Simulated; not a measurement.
# Relaxation around Tl on the Zn site in ZnS

Tl on the Zn site in ZnS, a crystal with space group F4̄3m: neutral, in a supercell of 54 atoms whose total spin moment was set to 1 μB. The atoms were relaxed with r²SCAN.

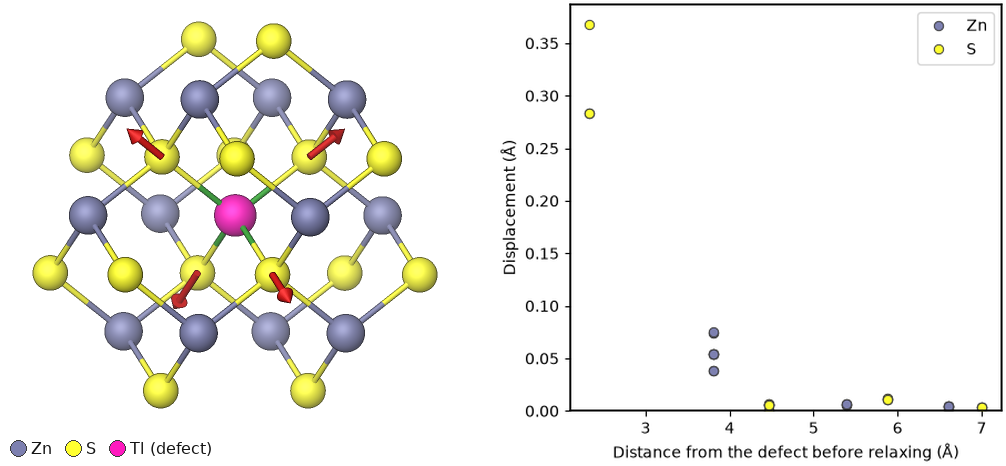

Left: the surroundings of the defect before relaxing, with arrows 4 times as long as the displacements. Right: how far each other atom moves.

The nearest neighbours of the Tl atom are four S. Their distance from it grows from 2.33 to 2.64 Å on average. The largest displacement of another atom is 0.37 Å; beyond 5.7 Å, half the shortest distance between a defect and its periodic image, no atom moves by more than 0.02 Å.

Measured cost: 8.8 min on 4 threads of Arm Neoverse V1, shared host (relaxation of atoms, r2SCAN, spin-polarised, TlZn26S27, 54 atoms, k-mesh 1×1×1, cutoff 500 eV).
